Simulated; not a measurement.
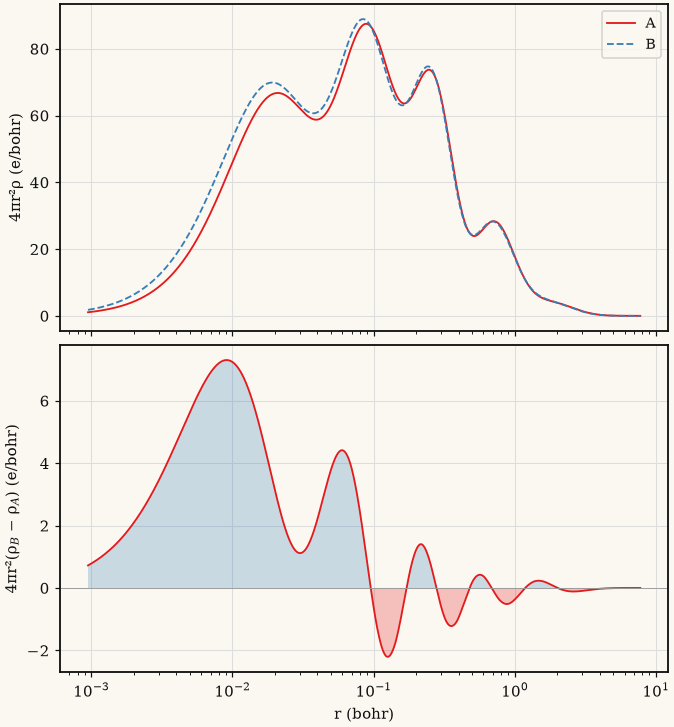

The I⁺ ion in [Kr] 4d10 5s2 5p4 was computed at two levels of relativity: the Dirac run; the non-relativistic run. Computed with the in-house radial solver. Models: Dirac Kohn-Sham, PBE, spin-unpolarised, spherical densities, point nucleus and non-relativistic Kohn-Sham, PBE, spin-unpolarised, spherical densities, point nucleus.

The plot shows both radial densities and the radial density of run B less that of run A; on the logarithmic r axis, areas aren't charges.

Assign A and B and describe the change of the density.

Answer. A is the non-relativistic run; B is the Dirac run. B holds 0.57 electrons more than A where the difference is positive (most at r = 0.0091 bohr) and 0.57 electrons fewer where it is negative (most at r = 0.13 bohr), with no net change. Relativity draws the inner s and p1/2 density in, so the more relativistic run gains charge close to the nucleus.

Run times: of two timed runs behind this, the shorter took 0.13 s of wall time and the longer 0.18 s, on one thread (processor not recorded).
